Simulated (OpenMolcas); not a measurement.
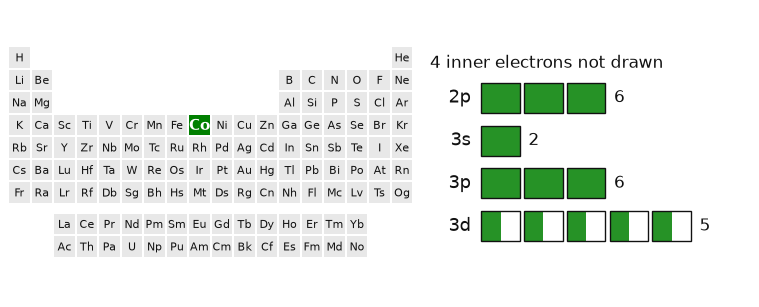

Left, the place of cobalt in the periodic table; right, the outer shells of the leading configuration of the lowest level: a box for each of the 2l + 1 orbitals, shaded by the share of the shell that is filled, with the electron count at the right.

# Multiconfigurational calculation for Co⁴⁺ (part 1 of 2)

- system: Co⁴⁺, among 4 point charges of −1.5 e at 2.02 Å, tetrahedron (Td), whose field is part of the energies.
- method: state-averaged CASSCF, active space 5 electrons in the shell 3d, basis ANO-RCC-VDZP, DKH2 scalar Hamiltonian, spin-orbit coupling by RASSI with atomic mean-field integrals (OpenMolcas)

**Input file**
```
&GATEWAY
Coord
1

Co 0.0 0.0 0.0
Basis=ANO-RCC-VDZP
Group=NoSym
NoMove
AngMom=0.0 0.0 0.0
AMFI
XField
4 Angstrom 0
1.166248 1.166248 1.166248 -1.500000
1.166248 -1.166248 -1.166248 -1.500000
-1.166248 1.166248 -1.166248 -1.500000
-1.166248 -1.166248 1.166248 -1.500000
&SEWARD
&RASSCF
FileOrb=start.orb
Symmetry=1
Spin=6
nActEl=5 0 0
Inactive=9
Ras2=5
CIRoot=1 1 1
SDav=1
CIMx=300
Iter=120 100
PrWF=0.3
OrbListing=Nothing
MaxOrb=0
>>> COPY $Project.JobIph JOB001
&RASSCF
FileOrb=start.orb
Symmetry=1
Spin=4
nActEl=5 0 0
Inactive=9
Ras2=5
CIRoot=24 24 1
SDav=24
CIMx=300
Iter=120 100
PrWF=0.3
OrbListing=Nothing
MaxOrb=0
>>> COPY $Project.JobIph JOB002
&RASSCF
FileOrb=start.orb
Symmetry=1
Spin=2
nActEl=5 0 0
Inactive=9
Ras2=5
CIRoot=75 75 1
SDav=75
CIMx=300
Iter=120 100
PrWF=0.3
OrbListing=Nothing
MaxOrb=0
>>> COPY $Project.JobIph JOB003
&RASSI
NrOfJobIphs=3 1 24 75
1
1 2 3 4 5 6 7 8 9 10 11 12 13 14 15 16 17 18 19 20 21 22 23 24
1 2 3 4 5 6 7 8 9 10 11 12 13 14 15 16 17 18 19 20 21 22 23 24 25 26 27
28 29 30 31 32 33 34 35 36 37 38 39 40 41 42 43 44 45 46 47 48 49 50 51
52 53 54 55 56 57 58 59 60 61 62 63 64 65 66 67 68 69 70 71 72 73 74 75
IphNames
JOB001
JOB002
JOB003
EJob
SpinOrbit
DIPRint=1.0
SOCoupling=1000.0
Subsets=2
Property=9
'ANGMOM' 1 'ANGMOM' 2 'ANGMOM' 3 'MLTPL  1' 1 'MLTPL  1' 2 'MLTPL  1' 3
'AMFI' 1 'AMFI' 2 'AMFI' 3
SOProperty=3
'ANGMOM' 1 'ANGMOM' 2 'ANGMOM' 3
```

The file start.orb holds starting orbitals from an earlier step. A driver script formed the levels outside the program, from RASSI's spin-orbit matrix and the active-space energies, averaged over the components of each term or state.

Hardware: 1 thread of Arm Neoverse V1, 24 GiB of memory available, shared host.

Command:
```bash
OMP_NUM_THREADS=1 MOLCAS_MEM=1689 MOLCAS_PROJECT=a pymolcas a.inp > a.log  # once for each step of the input, in one work folder
```

**Output (extracts)**
```
--- SEWARD ---
Basis set label: CO.ANO-RCC...5S4P2D1F.

      Electronic valence basis set:
      ------------------
      Associated Effective Charge  27.000000 au
      Associated Actual Charge     27.000000 au
      Nuclear Model: Point charge

      Shell  nPrim  nBasis  Cartesian Spherical Contaminant
         s      21       5        X
         p      15       4        X
         d      10       2                 X
         f       6       1                 X
                  Relativistic Douglas-Kroll-Hess integrals:
                    - DKH order of Hamiltonian: 2
                    - DKH order of Properties : 0
                  Atomic mean-field integrals
--- RASSCF ---
Wave function specifications:
      -----------------------------

      Number of closed shell electrons          18
      Number of electrons in active shells       5
      Max number of holes in RAS1 space          0
      Max nr of electrons in RAS3 space          0
      Number of inactive orbitals                9
      Number of active orbitals                  5
      Number of secondary orbitals              20
      Spin quantum number                      2.5
      State symmetry                             1
Orbital specifications:
      -----------------------

      Symmetry species                           1
                                                 a
      Frozen orbitals                            0
      Inactive orbitals                          9
      Active orbitals                            5
      RAS1 orbitals                              0
      RAS2 orbitals                              5
      RAS3 orbitals                              0
      Secondary orbitals                        20
      Deleted orbitals                           0
      Number of basis functions                 34
      Number of CSFs                             1
      Number of root(s) required                 1
      Iter CI   SX   CI       RASSCF       Energy    max ROT     max BLB   max BLB  Level Ln srch  Step   QN
          iter iter root      energy       change     param      element    value   shift minimum  type update
 Nr of preliminary CI iterations:   1
      Total energies have been shifted. Add                -1000.00 au
        1   1    7    1  -393.55304624    0.00E+00  -2.19E-01*   7  20 1 -7.19E-01*  0.00   0.00    SX    NO
        2   1    6    1  -394.29283443   -7.40E-01* -2.75E-02    8  21 1  3.21E-01*  0.00   0.00    SX    NO
        3   1    5    1  -394.31791749   -2.51E-02* -2.41E-02    7  20 1 -5.45E-02*  0.00   0.00    SX    NO
        4   1    5    1  -394.32115129   -3.23E-03* -1.12E-02    9  22 1  3.95E-02*  0.00   0.00    SX    NO
        5   1    5    1  -394.32193491   -7.84E-04*  3.88E-03    9  22 1 -1.91E-02*  0.00   0.66    QN   YES
        6   1    4    1  -394.32223439   -2.99E-04* -1.16E-04   12  25 1  3.03E-04*  0.00   1.02    QN   YES
        7   1    3    1  -394.32223458   -1.88E-07*  6.04E-06    7  20 1  1.88E-05   0.00   1.01    QN   YES
        8   1    3    1  -394.32223458   -6.00E-10   2.50E-06    9  10 1  5.22E-06   0.00   1.30    QN   YES
      Convergence after  8 iterations
        9   1    3    1  -394.32223458   -4.71E-11   2.50E-06    9  22 1 -6.45E-07   0.00   1.30    QN   YES
      Natural orbitals and occupation numbers for root  1
      sym 1:   1.000000   1.000000   1.000000   1.000000   1.000000
::    RASSCF root number  1 Total energy:  -1394.32223458
--- RASSCF ---
Wave function specifications:
      -----------------------------

      Number of closed shell electrons          18
      Number of electrons in active shells       5
      Max number of holes in RAS1 space          0
      Max nr of electrons in RAS3 space          0
      Number of inactive orbitals                9
      Number of active orbitals                  5
      Number of secondary orbitals              20
      Spin quantum number                      1.5
      State symmetry                             1
Orbital specifications:
      -----------------------

      Symmetry species                           1
                                                 a
      Frozen orbitals                            0
      Inactive orbitals                          9
      Active orbitals                            5
      RAS1 orbitals                              0
      RAS2 orbitals                              5
      RAS3 orbitals                              0
      Secondary orbitals                        20
      Deleted orbitals                           0
      Number of basis functions                 34
      Number of CSFs                            24
      Number of root(s) required                24
      Iter CI   SX   CI       RASSCF       Energy    max ROT     max BLB   max BLB  Level Ln srch  Step   QN
          iter iter root      energy       change     param      element    value   shift minimum  type update
 Nr of preliminary CI iterations:   1
      Total energies have been shifted. Add                -1000.00 au
        1   1    5    0  -394.07716796    0.00E+00  -1.36E-02   12  25 1 -2.53E-02*  0.00   0.00    SX    NO
        2   1    5    0  -394.07828156   -1.11E-03*  4.72E-03    7  20 1 -2.02E-02*  0.00   0.00    SX    NO
        3   1    5    0  -394.07844892   -1.67E-04* -2.69E-03    7  20 1  8.42E-03*  0.00   0.00    SX    NO
        4   1    5    0  -394.07849189   -4.30E-05*  1.37E-03    7  20 1 -4.58E-03*  0.00   0.00    SX    NO
        5   1    5    0  -394.07850349   -1.16E-05*  4.69E-04    7  20 1  2.36E-03*  0.00   0.66    QN   YES
        6   1    3    0  -394.07850775   -4.26E-06*  8.02E-07    7  20 1  2.96E-06   0.00   1.00    QN   YES
        7   1    2    0  -394.07850775   -1.30E-11  -7.20E-08    7  11 1 -2.00E-07   0.00   1.01    QN   YES
      Convergence after  7 iterations
        8   1    2    0  -394.07850775    2.27E-13  -7.20E-08    7  11 1 -3.79E-08   0.00   1.01    QN   YES
      Natural orbitals and occupation numbers for root  1
      sym 1:   1.045100   0.954463   1.128194   0.875803   0.996440
      Natural orbitals and occupation numbers for root  2
      sym 1:   1.039934   0.871539   1.133309   0.960453   0.994766
      Natural orbitals and occupation numbers for root  3
      sym 1:   0.837059   1.163403   1.008181   0.994459   0.996898
::    RASSCF root number  1 Total energy:  -1394.13005686
::    RASSCF root number  2 Total energy:  -1394.13005686
::    RASSCF root number  3 Total energy:  -1394.13005686
::    RASSCF root number  4 Total energy:  -1394.12984601
::    RASSCF root number  5 Total energy:  -1394.12977665
::    RASSCF root number  6 Total energy:  -1394.12977665
::    RASSCF root number  7 Total energy:  -1394.12973235
::    RASSCF root number  8 Total energy:  -1394.12973235
::    RASSCF root number  9 Total energy:  -1394.12973235
::    RASSCF root number 10 Total energy:  -1394.09965577
::    RASSCF root number 11 Total energy:  -1394.09965577
::    RASSCF root number 12 Total energy:  -1394.09965577
::    RASSCF root number 13 Total energy:  -1394.08327446
::    RASSCF root number 14 Total energy:  -1394.08327446
::    RASSCF root number 15 Total energy:  -1394.08319654
::    RASSCF root number 16 Total energy:  -1394.08319654
::    RASSCF root number 17 Total energy:  -1394.08319654
::    RASSCF root number 18 Total energy:  -1394.00063679
::    RASSCF root number 19 Total energy:  -1394.00008683
::    RASSCF root number 20 Total energy:  -1394.00008683
::    RASSCF root number 21 Total energy:  -1394.00008683
::    RASSCF root number 22 Total energy:  -1393.99980530
::    RASSCF root number 23 Total energy:  -1393.99980530
::    RASSCF root number 24 Total energy:  -1393.99980530
--- RASSCF ---
Wave function specifications:
      -----------------------------

      Number of closed shell electrons          18
      Number of electrons in active shells       5
      Max number of holes in RAS1 space          0
      Max nr of electrons in RAS3 space          0
      Number of inactive orbitals                9
      Number of active orbitals                  5
      Number of secondary orbitals              20
      Spin quantum number                      0.5
      State symmetry                             1
Orbital specifications:
      -----------------------

      Symmetry species                           1
                                                 a
      Frozen orbitals                            0
      Inactive orbitals                          9
      Active orbitals                            5
      RAS1 orbitals                              0
      RAS2 orbitals                              5
      RAS3 orbitals                              0
      Secondary orbitals                        20
      Deleted orbitals                           0
      Number of basis functions                 34
      Number of CSFs                            75
      Number of root(s) required                75
      Iter CI   SX   CI       RASSCF       Energy    max ROT     max BLB   max BLB  Level Ln srch  Step   QN
          iter iter root      energy       change     param      element    value   shift minimum  type update
 Nr of preliminary CI iterations:   1
      Total energies have been shifted. Add                -1000.00 au
        1   1    5    0  -393.93308160    0.00E+00   8.14E-03   12  25 1 -1.52E-02*  0.00   0.00    SX    NO
        2   1    5    0  -393.93349122   -4.10E-04* -2.79E-03    7  20 1 -1.23E-02*  0.00   0.00    SX    NO
        3   1    5    0  -393.93355185   -6.06E-05*  1.60E-03    7  20 1  5.06E-03*  0.00   0.00    SX    NO
        4   1    5    0  -393.93356736   -1.55E-05*  8.09E-04    7  20 1 -2.76E-03*  0.00   0.00    SX    NO
        5   1    4    0  -393.93357152   -4.16E-06* -2.77E-04    7  20 1  1.41E-03*  0.00   0.66    QN   YES
        6   1    2    0  -393.93357303   -1.52E-06*  3.72E-07   12  25 1 -9.44E-07   0.00   1.00    QN   YES
        7   1    2    0  -393.93357303    0.00E+00   3.43E-08    7  20 1 -1.02E-07   0.00   0.33    QN   YES
      Convergence after  7 iterations
        8   1    2    0  -393.93357303   -1.82E-12   3.43E-08    7  20 1 -7.33E-09   0.00   0.33    QN   YES
      Natural orbitals and occupation numbers for root  1
      sym 1:   1.084776   0.912064   1.097911   0.914757   0.990492
      Natural orbitals and occupation numbers for root  2
      sym 1:   0.910057   0.911935   1.087223   1.097238   0.993548
      Natural orbitals and occupation numbers for root  3
      sym 1:   1.084580   0.912503   1.098104   0.990667   0.914146
::    RASSCF root number  1 Total energy:  -1394.04841083
::    RASSCF root number  2 Total energy:  -1394.04841083
::    RASSCF root number  3 Total energy:  -1394.04841083
::    RASSCF root number  4 Total energy:  -1394.04831839
::    RASSCF root number  5 Total energy:  -1394.04831839
::    RASSCF root number  6 Total energy:  -1394.04831839
::    RASSCF root number  7 Total energy:  -1394.04822341
::    RASSCF root number  8 Total energy:  -1394.04820546
::    RASSCF root number  9 Total energy:  -1394.04810189
::    RASSCF root number 10 Total energy:  -1394.04810189
::    RASSCF root number 11 Total energy:  -1394.04810189
::    RASSCF root number 12 Total energy:  -1394.04804766
::    RASSCF root number 13 Total energy:  -1394.04804766
::    RASSCF root number 14 Total energy:  -1394.01201680
::    RASSCF root number 15 Total energy:  -1394.01201680
::    RASSCF root number 16 Total energy:  -1394.01201680
::    RASSCF root number 17 Total energy:  -1394.01079888
::    RASSCF root number 18 Total energy:  -1394.01079888
::    RASSCF root number 19 Total energy:  -1394.00530540
::    RASSCF root number 20 Total energy:  -1394.00530540
::    RASSCF root number 21 Total energy:  -1394.00530540
::    RASSCF root number 22 Total energy:  -1394.00503217
::    RASSCF root number 23 Total energy:  -1394.00428467
::    RASSCF root number 24 Total energy:  -1394.00428467
::    RASSCF root number 25 Total energy:  -1394.00428467
::    RASSCF root number 26 Total energy:  -1393.98550150
::    RASSCF root number 27 Total energy:  -1393.98550150
::    RASSCF root number 28 Total energy:  -1393.98550150
::    RASSCF root number 29 Total energy:  -1393.98533310
::    RASSCF root number 30 Total energy:  -1393.98533310
```

(Continued in part 2.) Outcome of the run: converged.

The OpenMolcas run behind this needed 26 s on one thread of Arm Neoverse V1. The machine was shared, so the time is rough.
